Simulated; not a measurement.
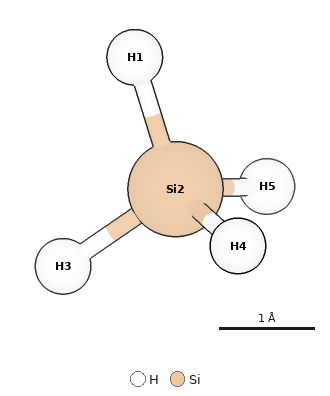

Fig. 1: The structure as given in the input (ball-and-stick view, seen at a tilt; atoms are numbered from 1 in the order of the input). Bond lengths as drawn: H–Si 1.48 to 1.49 Å.

**SiH4: geometry relaxation**

SiH4, computed with RKS PBE0-D4/def2-TZVP.

Figures and captions count atoms from 1; the log counts them from 0 in places.

## Input file
```yaml
crystal:
  periodic: [false, false, false]
  atoms:
    - {symbol: H, position_ang: [0.926408, 1.679015, -0.759541]}
    - {symbol: Si, position_ang: [0.870009, 0.975010, -2.065826]}
    - {symbol: H, position_ang: [2.110348, 1.251429, -2.833605]}
    - {symbol: H, position_ang: [-0.309877, 1.444416, -2.834229]}
    - {symbol: H, position_ang: [0.753860, -0.487584, -1.829588]}
basis:
  gaussian: {orbitals: def2-TZVP}
hamiltonian: {xc: pbe0, dispersion: d4}
relax: {f_tol: 0.005, max_steps: 200}
```

Hardware: 8 threads of Arm Neoverse V2, 23 GiB of memory available, shared host.

Launch command:
```bash
dft run in.yaml --threads 8 --pin off --events-out ev --progress --plain --max-ram 19148MiB
```

## What the program printed
```
Functional definition: PBE0
  name "PBE0"
  cite "Adamo & Barone, J. Chem. Phys. 110, 6158 (1999) doi:10.1063/1.478522"
  cite "Perdew, Burke & Ernzerhof, Phys. Rev. Lett. 77, 3865 (1996) doi:10.1103/PhysRevLett.77.3865"
  parent pbe
  parameter a = 0.25
  parameter kappa = 0.804
  parameter beta = 0.06672455060314922
  exchange = (1 - a)*pbe_x(kappa = kappa, mu = beta*pi^2/3) + a*exact_x
  correlation = pbe_c(beta = beta)
444 factors; their error is unknown
mean field evaluation 1: about -7938.7880 eV, gradient 8.5e0 eV
mean field evaluation 2: about -7939.0063 eV, gradient 3.9e0 eV
mean field evaluation 4: about -7939.0510 eV, gradient 7.9e-2 eV
mean field evaluation 8: about -7939.0853 eV, gradient 4.3e-4 eV
mean field -7939.08530133 eV, -291.7560035186 hartree, gradient 7.7e-5 eV, S^2 0.000000; 0 other end points of the search recorded, 0 dependent functions left out
the calculation of the forces begins
reference -7939.08532763 eV, -291.7560044851 hartree; 9, 9 occupied and 52, 52 virtual orbitals, 444 factors
relax step   1: F+E_penalty+E_count = -7939.11988318 eV  Δ(F+E_penalty+E_count) = +0.000e0 eV  max|allowed force component| = 5.139e-2 eV/Å  Δτ_max = 0.0000 Å  (17 SCF iters, accepted)
these checks for a lower state are left out or cut short: starts, cluster_reference, orbital_swaps, neighbouring_geometries, increment
444 factors; their error is unknown
mean field evaluation 16: about -7939.0854 eV, gradient 2.1e-5 eV
mean field -7939.08539437 eV, -291.7560069376 hartree, gradient 2.1e-5 eV, S^2 0.000000; 0 other end points of the search recorded, 0 dependent functions left out
the calculation of the forces begins
reference -7939.08542067 eV, -291.7560079041 hartree; 9, 9 occupied and 52, 52 virtual orbitals, 444 factors
relax step   2: F+E_penalty+E_count = -7939.11997590 eV  Δ(F+E_penalty+E_count) = -9.272e-5 eV  max|allowed force component| = 9.278e-3 eV/Å  Δτ_max = 0.0032 Å  (17 SCF iters, accepted)
these checks for a lower state are left out or cut short: starts, cluster_reference, orbital_swaps, neighbouring_geometries, increment
444 factors; their error is unknown
mean field -7939.08540059 eV, -291.7560071663 hartree, gradient 2.6e-5 eV, S^2 0.000000; 0 other end points of the search recorded, 0 dependent functions left out
the calculation of the forces begins
reference -7939.08542689 eV, -291.7560081328 hartree; 9, 9 occupied and 52, 52 virtual orbitals, 444 factors
relax step   3: F+E_penalty+E_count = -7939.11998199 eV  Δ(F+E_penalty+E_count) = -6.089e-6 eV  max|allowed force component| = 2.685e-4 eV/Å  Δτ_max = 0.0009 Å  (15 SCF iters, accepted)
```

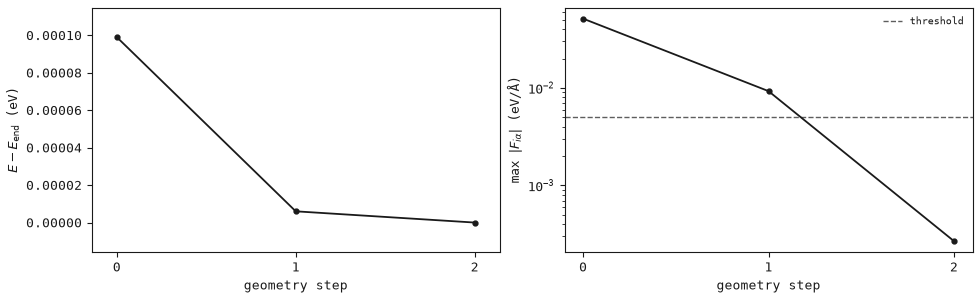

Fig. 2: Progress of the relaxation, step by step (the first geometry is step 0 here and step 1 in the log). The energy falls by next to nothing (0.0 eV) in 2 geometry steps. The largest force component goes from 0.051 to 0.00027 eV/Å. The atoms keep their places after the best rigid fit (all moves are under 0.005 Å).

```
444 factors; their error is unknown
mean field -7939.08540059 eV, -291.7560071663 hartree, gradient 2.6e-5 eV, S^2 0.000000; 1 other end points of the search recorded, 0 dependent functions left out
the calculation of the forces begins
reference -7939.08542689 eV, -291.7560081328 hartree; 9, 9 occupied and 52, 52 virtual orbitals, 444 factors
Total energy: -7939.12000829 eV, -291.7572789758 hartree
Atom 0 at     0.926341     1.680331    -0.760657 Å, force     0.000013     0.000083     0.000249 eV/Å
Atom 1 at     0.870150     0.972448    -2.064554 Å, force     0.000006     0.000043    -0.000019 eV/Å
Atom 2 at     2.108751     1.252898    -2.833719 Å, force     0.000258     0.000001    -0.000122 eV/Å
Atom 3 at    -0.308104     1.445557    -2.834152 Å, force    -0.000269     0.000050    -0.000140 eV/Å
Atom 4 at     0.753610    -0.488947    -1.829707 Å, force    -0.000009    -0.000177     0.000033 eV/Å
Dipole moment:     0.000000    -0.000009     0.000004 e Å
```

## Trajectory as extended XYZ (Å, eV, eV/Å), 3 frames, from step=1 to step=3
```
5
Properties=species:S:1:pos:R:3:forces:R:3 step=1 energy=-7939.11988
H     0.9264    1.6790   -0.7595   -0.0007   0.0084  -0.0099
Si    0.8700    0.9750   -2.0658    0.0059  -0.0514   0.0260
H     2.1103    1.2514   -2.8336   -0.0055   0.0108  -0.0034
H    -0.3099    1.4444   -2.8342   -0.0001   0.0119  -0.0064
H     0.7539   -0.4876   -1.8296    0.0004   0.0203  -0.0063
5
Properties=species:S:1:pos:R:3:forces:R:3 step=2 energy=-7939.11998
H     0.9263    1.6808   -0.7608    0.0000  -0.0029   0.0002
Si    0.8701    0.9721   -2.0644    0.0014  -0.0036   0.0021
H     2.1084    1.2533   -2.8338    0.0020  -0.0021   0.0001
H    -0.3076    1.4458   -2.8341   -0.0044  -0.0008  -0.0015
H     0.7535   -0.4898   -1.8297    0.0010   0.0093  -0.0008
5
Properties=species:S:1:pos:R:3:forces:R:3 step=3 energy=-7939.11998
H     0.9263    1.6803   -0.7607    0.0000   0.0001   0.0002
Si    0.8701    0.9724   -2.0646    0.0000   0.0000   0.0000
H     2.1088    1.2529   -2.8337    0.0003   0.0000  -0.0001
H    -0.3081    1.4456   -2.8342   -0.0003   0.0001  -0.0001
H     0.7536   -0.4889   -1.8297    0.0000  -0.0002   0.0000
```

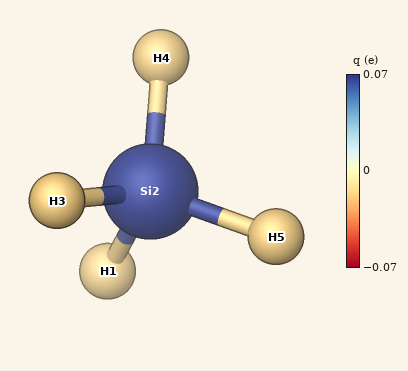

Fig. 3: Mulliken charges, as the colour of each atom (ball-and-stick view, seen at a tilt; atoms are numbered from 1 in the order of the input; Mulliken charges depend strongly on the basis). By element: H −0.02 and Si +0.07 e.

## Summary

- outcome: converged
- total energy: −7939.1200 eV
- mean-field energy: −7939.0854 eV
- dispersion energy: −0.0346 eV
- SCF solution under orbital rotations: stable
- largest force (length of the vector) at the end: under 0.001 eV/Å
- dipole moment: 0.00 D
- peak memory: 0.59 GiB

Run time: the PBE0-D4/def2-TZVP relaxation behind this (5 atoms in its input) needed 0.5 s of wall time on 8 threads of Arm Neoverse V2. The machine was shared with other jobs. The program was a development build.
